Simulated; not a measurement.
# C3H4F2Ge: single points with varied inputs, part 2 of 2

Gaussian basis; the settings change from run to run. Earlier steps stand in the parts before.

## (8) B2GP-PLYP/def2-SVPD

Set apart from the defaults: coordinates scaled by 1.12, density fitting with def2-universal-jkfit, high accuracy.

Contents of in.yaml:

```yaml
crystal:
  periodic: [false, false, false]
  atoms:
    - {symbol: C, position_ang: [1.821142, 2.045271, -1.381785]}
    - {symbol: C, position_ang: [0.814957, 1.222820, -1.022637]}
    - {symbol: Ge, position_ang: [-0.706608, -0.094431, -0.385350]}
    - {symbol: C, position_ang: [-0.330810, -1.257885, 1.379296]}
    - {symbol: F, position_ang: [-1.114240, -1.265107, -1.867660]}
    - {symbol: F, position_ang: [-2.314276, 0.951581, -0.150526]}
    - {symbol: H, position_ang: [2.705409, 2.777995, -1.710342]}
    - {symbol: H, position_ang: [0.657462, -1.954280, 1.209498]}
    - {symbol: H, position_ang: [-0.143083, -0.514161, 2.329098]}
    - {symbol: H, position_ang: [-1.296770, -1.969261, 1.603657]}
basis:
  gaussian: {orbitals: def2-SVPD, fitting: {mean_field: def2-universal-jkfit}}
hamiltonian: {xc: {name: B2GP-PLYP}}
accuracy: high
output: {forces: true}
```

Command:

```bash
$ dft run in.yaml --threads 4 --pin off --events-out ev --progress --plain --max-ram 10444MiB
```

Output:

```text
Functional definition: B2GP-PLYP
  name "B2GP-PLYP"
  cite "Karton, Tarnopolsky, Lamère, Schatz & Martin, J. Phys. Chem. A 112, 12868 (2008) doi:10.1021/jp801805p"
  cite "Becke, Phys. Rev. A 38, 3098 (1988) doi:10.1103/PhysRevA.38.3098"
  cite "Lee, Yang & Parr, Phys. Rev. B 37, 785 (1988) doi:10.1103/PhysRevB.37.785"
  parameter a = 0.65
  parameter c = 0.36
  exchange = (1 - a)*b88_x + a*exact_x
  correlation = (1 - c)*lyp_c + c*(mp2_os + mp2_ss)
717 factors; integrals over basis functions are off by at most 3.4e-1 eV
mean field evaluation 1: about -65071.7022 eV, gradient 5.2e1 eV
mean field evaluation 2: about -65071.7041 eV, gradient 5.2e1 eV
mean field evaluation 4: about -65077.2016 eV, gradient 5.9e0 eV
mean field evaluation 8: about -65077.3006 eV, gradient 8.9e-2 eV
mean field evaluation 16: about -65077.3007 eV, gradient 1.3e-4 eV
mean field -65077.30067499 eV, -2391.5466888272 hartree, gradient 1.2e-8 eV, S^2 0.000000; 0 other end points of the search recorded, 0 dependent functions left out
14 core orbitals not correlated: weight in the atoms' cores, before any rotation towards them, 1.000 or more for the frozen orbitals, at most 0.000 for the correlated occupied ones
reference -65077.30069914 eV, -2391.5466897146 hartree; 22, 22 occupied and 140, 140 virtual orbitals, 717 factors
second order -34.44153359 eV of doubles, -0.00000000 eV of singles
the calculation of the forces begins
Total energy: -65089.69965123 eV, -2392.0023427996 hartree
Atom 0 at     1.821142     2.045271    -1.381785 Å, force    -3.908018    -3.191867     1.391020 eV/Å
Atom 1 at     0.814957     1.222820    -1.022637 Å, force     4.117004     3.317640    -1.408756 eV/Å
Atom 2 at    -0.706608    -0.094431    -0.385350 Å, force    -0.753674     0.278153    -0.886393 eV/Å
Atom 3 at    -0.330810    -1.257885     1.379296 Å, force     0.102662    -0.513126     0.735416 eV/Å
Atom 4 at    -1.114240    -1.265107    -1.867660 Å, force     0.734990     2.093752     2.631441 eV/Å
Atom 5 at    -2.314276     0.951581    -0.150526 Å, force     2.870680    -1.851445    -0.424607 eV/Å
Atom 6 at     2.705409     2.777995    -1.710342 Å, force    -2.546021    -2.100926     0.934906 eV/Å
Atom 7 at     0.657462    -1.954280     1.209498 Å, force    -2.513618     1.843721     0.268035 eV/Å
Atom 8 at    -0.143083    -0.514161     2.329098 Å, force    -0.508991    -1.762069    -2.534984 eV/Å
Atom 9 at    -1.296770    -1.969261     1.603657 Å, force     2.404986     1.886168    -0.706079 eV/Å
Dipole moment:     0.742853    -0.075524     0.616561 e Å
```

It took 21 s on 4 threads of Arm Neoverse V2, shared host; peak memory 0.53 GiB.

Largest force 5.472 eV/Å, dipole 4.65 D.

## (9) r2SCAN0/def2-mTZVPP

Options: D4 dispersion.

Contents of in.yaml:

```yaml
crystal:
  periodic: [false, false, false]
  atoms:
    - {symbol: C, position_ang: [1.626020, 1.826135, -1.233737]}
    - {symbol: C, position_ang: [0.727640, 1.091803, -0.913069]}
    - {symbol: Ge, position_ang: [-0.630900, -0.084313, -0.344063]}
    - {symbol: C, position_ang: [-0.295366, -1.123112, 1.231515]}
    - {symbol: F, position_ang: [-0.994857, -1.129559, -1.667554]}
    - {symbol: F, position_ang: [-2.066317, 0.849626, -0.134398]}
    - {symbol: H, position_ang: [2.415544, 2.480353, -1.527091]}
    - {symbol: H, position_ang: [0.587020, -1.744893, 1.079909]}
    - {symbol: H, position_ang: [-0.127753, -0.459072, 2.079551]}
    - {symbol: H, position_ang: [-1.157830, -1.758268, 1.431836]}
basis:
  gaussian: {orbitals: def2-mTZVPP}
hamiltonian: {xc: {name: r2SCAN0}, dispersion: d4}
```

Same command.

Output:

```text
Functional definition: r2SCAN0
  name "r2SCAN0"
  cite "Bursch, Neugebauer, Ehlert & Grimme, J. Chem. Phys. 156, 134105 (2022) doi:10.1063/5.0086040"
  cite "Furness, Kaplan, Ning, Perdew & Sun, J. Phys. Chem. Lett. 11, 8208 (2020) doi:10.1021/acs.jpclett.0c02405"
  cite "Furness, Kaplan, Ning, Perdew & Sun, J. Phys. Chem. Lett. 11, 9248 (2020) doi:10.1021/acs.jpclett.0c03077"
  parent r2scan
  parameter a = 0.25
  parameter k0 = 0.174
  parameter k1 = 0.065
  parameter a1 = 4.9479
  exchange = (1 - a)*r2scan_x(k0 = k0, k1 = k1, a1 = a1) + a*exact_x
  correlation = r2scan_c
1499 factors; their error is unknown
mean field evaluation 1: about -65117.2691 eV, gradient 6.9e1 eV
mean field evaluation 2: about -65115.4914 eV, gradient 8.1e1 eV
mean field evaluation 4: about -65125.9232 eV, gradient 2.9e0 eV
mean field evaluation 8: about -65126.1769 eV, gradient 2.5e-1 eV
mean field evaluation 16: about -65126.1769 eV, gradient 4.2e-5 eV
mean field -65126.17693615 eV, -2393.3428582953 hartree, gradient 4.2e-5 eV, S^2 0.000000; 0 other end points of the search recorded, 0 dependent functions left out
reference -65126.17694399 eV, -2393.3428585833 hartree; 36, 36 occupied and 125, 125 virtual orbitals, 1499 factors
Total energy: -65126.23834424 eV, -2393.3451150011 hartree
```

It took 2.8 s on 4 threads of Arm Neoverse V2, shared host.

## (10) wB97X-V/pcseg-2

in.yaml, as its differences from that of step 9:

```diff
@@ -14,3 +14,3 @@
 basis:
-  gaussian: {orbitals: def2-mTZVPP}
-hamiltonian: {xc: {name: r2SCAN0}, dispersion: d4}
+  gaussian: {orbitals: pcseg-2}
+hamiltonian: {xc: {name: wB97X-V}}
```

The command is unchanged.

Output:

```text
Functional definition: wB97X-V
  name "wB97X-V"
  cite "Mardirossian & Head-Gordon, Phys. Chem. Chem. Phys. 16, 9904 (2014) doi:10.1039/C3CP54374A"
  cite "Becke, J. Chem. Phys. 107, 8554 (1997) doi:10.1063/1.475007"
  cite "Vydrov & Van Voorhis, J. Chem. Phys. 133, 244103 (2010) doi:10.1063/1.3521275"
  parameter omega = 0.3/bohr
  parameter cx = 0.167
  parameter cx1 = 0.603
  parameter cx2 = 1.194
  parameter css0 = 0.556
  parameter css1 = -0.257
  parameter cos0 = 1.219
  parameter cos1 = -1.850
  parameter b = 6.0
  parameter c = 0.01
  exchange = spin_sum(e_x_unif_sr(omega)*poly(b97_u_x, 1 - cx, cx1, cx2)) + cx*exact_x_sr(omega) + exact_x_lr(omega)
  correlation = spin_sum(e_c_pw_same_spin*poly(b97_u_same, css0, css1))
      + integral(e_c_pw_opposite_spin*poly(b97_u_opposite, cos0, cos1)) + vv10(b, c)
1373 factors; their error is unknown
323 factors; integrals over basis functions are off by at most 8.9e-6 eV
mean field evaluation 1: about -65118.7312 eV, gradient 6.2e1 eV
mean field evaluation 2: about -65120.6094 eV, gradient 6.0e1 eV
mean field evaluation 4: about -65125.5381 eV, gradient 1.9e0 eV
mean field evaluation 8: about -65125.5524 eV, gradient 7.4e-2 eV
mean field evaluation 16: about -65125.6741 eV, gradient 5.1e-5 eV
mean field -65125.67409913 eV, -2393.3243793757 hartree, gradient 5.1e-5 eV, S^2 0.000000; 0 other end points of the search recorded, 0 dependent functions left out
reference -65125.67409671 eV, -2393.3243792867 hartree; 36, 36 occupied and 213, 213 virtual orbitals, 1373 factors
Total energy: -65125.67409671 eV, -2393.3243792867 hartree
```

Run time: 7.5 s. Hardware: 4 threads of Arm Neoverse V2, shared host; peak memory 0.69 GiB.

## (11) All runs side by side

```csv
level,charge,multiplicity,geometry,functions,energy (eV),time
rPW86-PBE/pcseg-2,0,1,shaken,249,-65169.239,4.3 s
r2SCAN0/def2-SVP,0,1,"shaken, point charge",122,-65108.387,2.7 s
r2SCANh/def2-mTZVP,0,1,shaken,143,-65125.098,6 s
SVWN5/6-31G,0,1,relaxed,82,-64967.701,0.55 s
BLYP/aug-pcseg-2,0,1,shaken,381,-65130.331,5.5 s
B2GP-PLYP/x2c-TZVPPall,-1,2,shaken,259,-65705.050,66 s
B2GP-PLYP/def2-SVPD,0,1,scaled,176,-65089.700,21 s
r2SCAN0/def2-mTZVPP,0,1,relaxed,161,-65126.238,2.8 s
wB97X-V/pcseg-2,0,1,relaxed,249,-65125.674,7.5 s
```

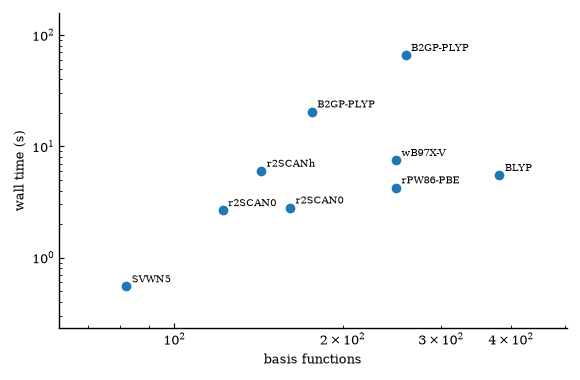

Wall time against the number of basis functions (shared host).

## (12) Summary of results

This closing draws on all 2 parts.

| quantity | value |
| --- | --- |
| runs | 9 |
| quickest | SVWN5/6-31G, 0.55 s |
| slowest | B2GP-PLYP/x2c-TZVPPall, 66 s |
| spread of total energies, same state and geometry | 158.5 eV |

What this shows: B2GP-PLYP/x2c-TZVPPall took 120 times as long as SVWN5/6-31G. The jobs differ in tasks and options as well as level. Total energies at one charge and spin differ by 159 eV between levels, so only differences within one level mean anything. At the PBE0-D4/def2-TZVP geometry and in the same state, the sound runs without point charges leave forces up to 2.38 eV/Å (SVWN5/6-31G), against 15.7 eV/Å where the atoms were moved.
